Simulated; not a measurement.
# Neighbours in MgTe, shell by shell

MgTe in the cubic space group Fm3̄m, a = 5.846 Å. Cell and atoms were relaxed with LDA.

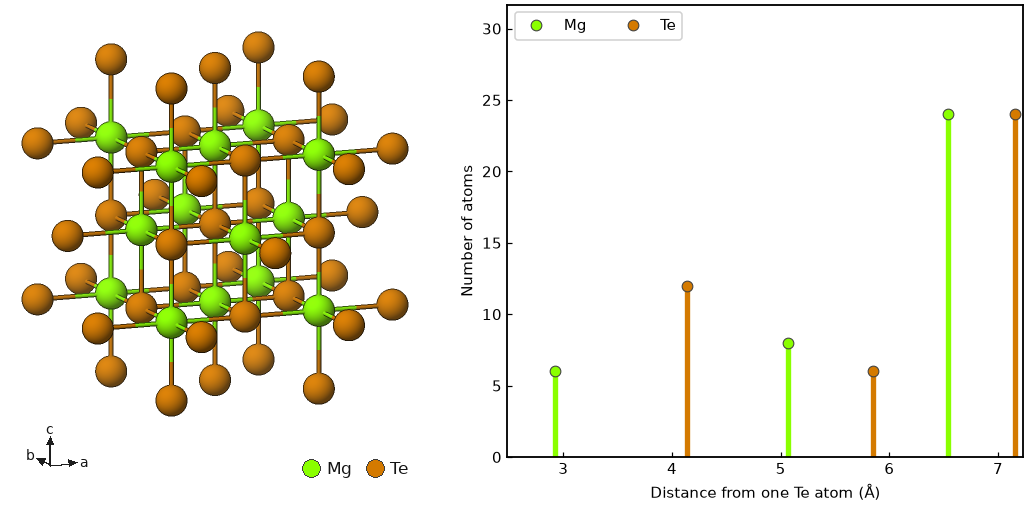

Counting outward from one Te, the atoms come in shells: 6 Mg at 2.92 Å, 12 Te at 4.13 Å, 8 Mg at 5.06 Å and 6 Te at 5.85 Å. A pair distribution function has its peaks at these distances, each broadened by the atoms' motion. The nearest other Te atoms lie 4.13 Å away, 1.41 times as far as the first shell.

```
distance (Å)  element  atoms
       2.923       Mg      6
       4.134       Te     12
       5.063       Mg      8
       5.846       Te      6
       6.537       Mg     24
       7.160       Te     24
```

This is not the usual form of MgTe, which has the space group P6₃mc.

Run time: 1.6 s on 4 threads of Arm Neoverse V2, shared host (cell relaxation, LDA, MgTe, 2 atoms, k-mesh 12×12×12, cutoff 420 eV).
